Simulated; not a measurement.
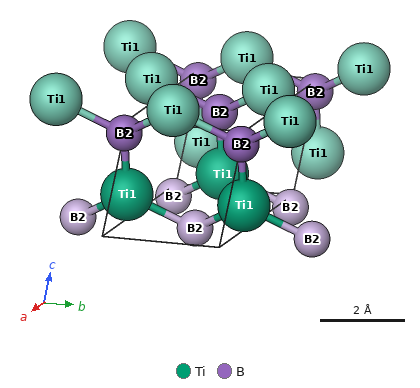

The structure as given in the input (ball-and-stick view of the cell 2 times as large as that of the calculation, set on its symmetry axes, seen slightly off an axis; neighbours outside the cell are drawn fainter; atoms are numbered from 1 in the order of the input). An atom can appear more than once, as a periodic image. Near neighbours in the periodic cell (some may lie outside the picture): Ti has 3 B at 1.57 to 1.85 Å; B has 3 Ti at 1.57 to 1.85 Å.

# TiB: one change and its effect

System: TiB (Cm, 2 atoms in the cell).
Method of the first run: DFT PBEsol, scalar-relativistic, plane waves, PAW, no spin polarisation.

The structure derives from an entry of the Crystallography Open Database. Text and figures count atoms from 1; the logs count them from 0 in places.

Input, the first run:
```yaml
crystal:
  lattice:
    - [0.0, 2.101, 2.101]
    - [2.101, 0.0, 2.101]
    - [2.101, 2.101, 0.0]
  atoms:
    - { symbol: Ti, position: [0.75, 0.75, 0.75] }
    - { symbol: B, position: [-0.107091861, 0.0, 0.0] }
basis:
  ecutwfc: 420
kpoints:
  mp_grid: { grid: [20, 20, 20] }
hamiltonian:
  xc: pbesol
scf:
  occupations: { method: gaussian, width: 0.15 }
output:
  forces: true
  stress: true
  eigenvalues: true
```

Command:
```bash
dft run input.yaml --threads 1 --pin off --max-ram 2560MiB --backend cpu --events-out ev --progress --plain --runs-dir out
```

Hardware: 1 thread of Arm Neoverse V2, 24 GiB of memory available, shared host.

Output, shortened to warnings, some set-up lines, iterations and results (the first run):
```
Basis set: ecut = 420 eV, 339 PW (Γ), exchange–correlation on 40×40×40 points (8 copies of the dense FFT grid, shifted against one another)
Symmetry: 2 space group operations
k-points: 2112 of 8000 (time reversal used)
Initial density: superposition of atomic densities (neutral atoms: chi_scale 0, normalization atom), corrected by the library's trained network
[...]
SCF iter   1: F=—  HF=-2621.283558 eV  |F-HF|=—  |Δ(HF+E_count)|=         —  Δρ=1.92e-2  dr2=4.85e-2  ethr=1.77e-3  ⟨swp⟩=4.8  Hψ=133681  notcnv=0
SCF iter   2: F=—  HF=-2621.274822 eV  |F-HF|=—  |Δ(HF+E_count)|=   8.74e-3  Δρ=1.15e-2  dr2=1.90e-2  ethr=3.23e-4  ⟨swp⟩=1.0  Hψ=42240  notcnv=0
SCF iter   3: F=—  HF=-2621.269249 eV  |F-HF|=—  |Δ(HF+E_count)|=   5.57e-3  Δρ=9.42e-4  dr2=7.41e-5  ethr=1.27e-4  ⟨swp⟩=2.0  Hψ=32310  notcnv=0
SCF iter   4: F=—  HF=-2621.269247 eV  |F-HF|=—  |Δ(HF+E_count)|=   1.29e-6  Δρ=2.32e-4  dr2=5.58e-6  ethr=4.94e-7  ⟨swp⟩=2.0  Hψ=39949  notcnv=0
SCF iter   5: F=—  HF=-2621.269247 eV  |F-HF|=—  |Δ(HF+E_count)|=   8.63e-7  Δρ=3.69e-5  dr2=1.24e-7  ethr=3.72e-8  ⟨swp⟩=2.4  Hψ=38188  notcnv=0
SCF iter   6: F=-2621.269247 eV  HF=-2621.269247 eV  |F-HF|=3.13e-9  |Δ(HF+E_count)|=   8.18e-9  Δρ=7.76e-6  dr2=5.23e-9  ethr=6.67e-10  ⟨swp⟩=5.7  Hψ=103721  notcnv=0
SCF 1 converged in 6 iterations: F = -2621.269247 eV  dr2 = 5.23e-9
SCF converged after 6 iterations
Free energy (F): -2621.269247 eV
Harris-Foulkes:  -2621.269247 eV  (|F-HF|=3.13e-9)
Internal energy: -2621.257523 eV  (E = F + TS)
E sigma→0 (E₀):  -2621.263385 eV
Entropy (-TS):   -0.011724 eV (-5.862 meV/atom)
Fermi energy:    15.303044 eV
--- Per-component energies (eV) ---
  E_band       = -89.555473
  E_kinetic    = 343.165707
  E_local      = -809.210594  (includes V_loc(G=0)·N_el)
  E_nonlocal   = 29.339166
  E_hartree    = 347.512803
  E_xc         = -134.317864
  E_vxc        = -166.984414  (∫ρ·V_xc dr)
  E_paw        = -1103.042469  (= ΣΔE_a)
  E_vpaw       = -180.892098  (= ΣTr[D̂ρ^β])
  E_aug_tail   = 0.000103  (compensation charges beyond the density's cutoff)
  E_ewald      = -1294.858470
  E_core_change = 0.154095  (= ΣΔE_core)
  E_smearing   = -0.011724  (= −TS)
  E_closure    = -0.000000  (closes the sum)
  Σ components = -2621.269247   (vs F -2621.269247, Δ=0.00e0)
--- Forces (eV/Å), atoms counted from 1 ---
  atom   1  Ti    -4.08966111    -4.43115656    -4.43115656
  atom   2  B      4.08970306     4.43113300     4.43113300
  max |Σ_I F_I| component: 4.20e-5 eV/Å
--- Stress (GPa, compression-positive) ---
      135.519488      58.431520      58.431520
       58.431535     106.659566       9.435779
       58.431535       9.435779     106.659566
  P = ⅓ Tr σ = 116.2795 GPa (1162.795 kbar)
```

For the second run the input was changed thus:
```diff
-    - { symbol: B, position: [-0.107091861, 0.0, 0.0] }
+    - { symbol: B, position: [-0.0535459305, 0.0535459305, -0.0535459305] }
```

Predict how the results change.

With the same functional and potentials, the second run lies 267.8 meV per atom lower. The pressure goes from 116.28 to 114.34 GPa. The largest force goes from 7.483 to 4.064 eV/Å. The number of SCF iterations is the same. The irreducible k-points go from 2112 to 1166. On the same kind of shared host the second run took about 0.56 times as long.

Output, shortened to warnings, some set-up lines, iterations and results (the second run):
```
Basis set: ecut = 420 eV, 339 PW (Γ), exchange–correlation on 40×40×40 points (8 copies of the dense FFT grid, shifted against one another)
Symmetry: 4 space group operations
k-points: 1166 of 8000 (time reversal used)
Initial density: superposition of atomic densities (neutral atoms: chi_scale 0, normalization atom), corrected by the library's trained network
[...]
SCF iter   1: F=—  HF=-2621.813833 eV  |F-HF|=—  |Δ(HF+E_count)|=         —  Δρ=1.49e-2  dr2=3.15e-2  ethr=1.77e-3  ⟨swp⟩=4.7  Hψ=74203  notcnv=0
SCF iter   2: F=—  HF=-2621.808448 eV  |F-HF|=—  |Δ(HF+E_count)|=   5.39e-3  Δρ=9.14e-3  dr2=1.30e-2  ethr=2.10e-4  ⟨swp⟩=1.0  Hψ=23320  notcnv=0
SCF iter   3: F=—  HF=-2621.804833 eV  |F-HF|=—  |Δ(HF+E_count)|=   3.61e-3  Δρ=6.65e-4  dr2=3.61e-5  ethr=8.68e-5  ⟨swp⟩=2.0  Hψ=17760  notcnv=0
SCF iter   4: F=—  HF=-2621.804837 eV  |F-HF|=—  |Δ(HF+E_count)|=   3.48e-6  Δρ=1.51e-4  dr2=2.66e-6  ethr=2.41e-7  ⟨swp⟩=2.0  Hψ=21711  notcnv=0
SCF iter   5: F=-2621.804836 eV  HF=-2621.804836 eV  |F-HF|=4.19e-8  |Δ(HF+E_count)|=   1.87e-7  Δρ=2.44e-5  dr2=8.39e-8  ethr=1.77e-8  ⟨swp⟩=2.7  Hψ=20383  notcnv=0
SCF iter   6: F=-2621.804836 eV  HF=-2621.804836 eV  |F-HF|=8.91e-11  |Δ(HF+E_count)|=   1.94e-8  Δρ=4.92e-6  dr2=1.53e-9  ethr=5.59e-10  ⟨swp⟩=3.8  Hψ=58264  notcnv=0
SCF 1 converged in 6 iterations: F = -2621.804836 eV  dr2 = 1.53e-9
SCF converged after 6 iterations
Free energy (F): -2621.804836 eV
Harris-Foulkes:  -2621.804836 eV  (|F-HF|=8.91e-11)
Internal energy: -2621.793726 eV  (E = F + TS)
E sigma→0 (E₀):  -2621.799281 eV
Entropy (-TS):   -0.011110 eV (-5.555 meV/atom)
Fermi energy:    15.249440 eV
--- Per-component energies (eV) ---
  E_band       = -88.685985
  E_kinetic    = 342.882241
  E_local      = -804.096359  (includes V_loc(G=0)·N_el)
  E_nonlocal   = 28.714672
  E_hartree    = 345.592999
  E_xc         = -134.382813
  E_vxc        = -167.072879  (∫ρ·V_xc dr)
  E_paw        = -1102.647883  (= ΣΔE_a)
  E_vpaw       = -180.300302  (= ΣTr[D̂ρ^β])
  E_aug_tail   = 0.000116  (compensation charges beyond the density's cutoff)
  E_ewald      = -1298.010795
  E_core_change = 0.154095  (= ΣΔE_core)
  E_smearing   = -0.011110  (= −TS)
  E_closure    = -0.000000  (closes the sum)
  Σ components = -2621.804836   (vs F -2621.804836, Δ=0.00e0)
--- Forces (eV/Å), atoms counted from 1 ---
  atom   1  Ti     0.00000000    -4.06443343    -0.00000000
  atom   2  B     -0.00000000     4.06440077    -0.00000000
  max |Σ_I F_I| component: 3.27e-5 eV/Å
--- Stress (GPa, compression-positive) ---
      123.490722       0.000000      59.804642
       -0.000000      96.024249       0.000000
       59.804642       0.000000     123.490722
  P = ⅓ Tr σ = 114.3352 GPa (1143.352 kbar)
```

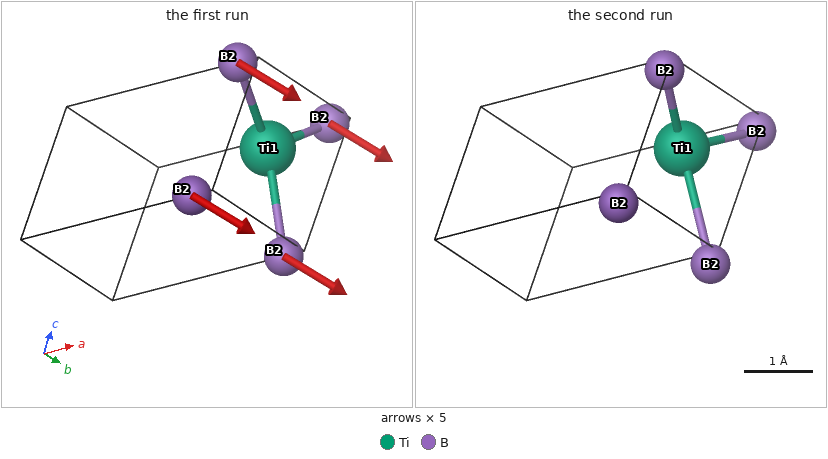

The two input geometries at one scale (ball-and-stick view of the cell of the calculation, seen at an oblique angle). The red arrows on the first give the shifts of the atoms relative to the cell, magnified 5 times. The atom that moves furthest is B2 (0.22 Å). Ti stays in place. The cell doesn't change. Among the contacts that change: Ti1–B2 1.847 → 1.700 Å.

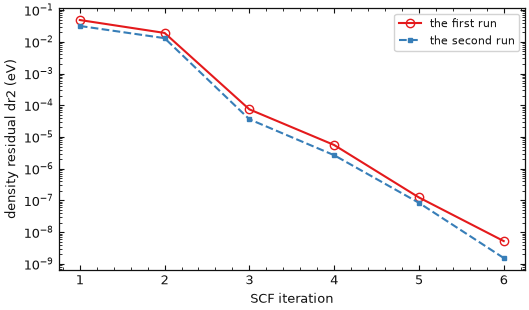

Convergence of the two runs: density residual dr2 against the SCF iteration. The first run takes 6 iterations in all, and the second run takes 6.

The two runs side by side:

| quantity | the first run | the second run |
| --- | --- | --- |
| outcome | converged | converged |
| free energy per atom (eV) | −1310.6346 | −1310.9024 |
| energy per atom, smearing taken to zero (eV) | −1310.6317 | −1310.8996 |
| gap on the mesh (eV) | 0.00 | 0.00 |
| pressure (GPa) | 116.28 | 114.34 |
| largest force (eV/Å) | 7.483 | 4.064 |
| SCF iterations | 6 | 6 |
| irreducible k-points | 2112 | 1166 |
| plane waves at Γ | 339 | 339 |
| wall time (shared host) | 38 s | 21 s |

For the first run: The cell is under a pressure of 116 GPa at this level, so it is not at its equilibrium volume. For the second run: The cell is under a pressure of 114 GPa at this level, so it is not at its equilibrium volume.
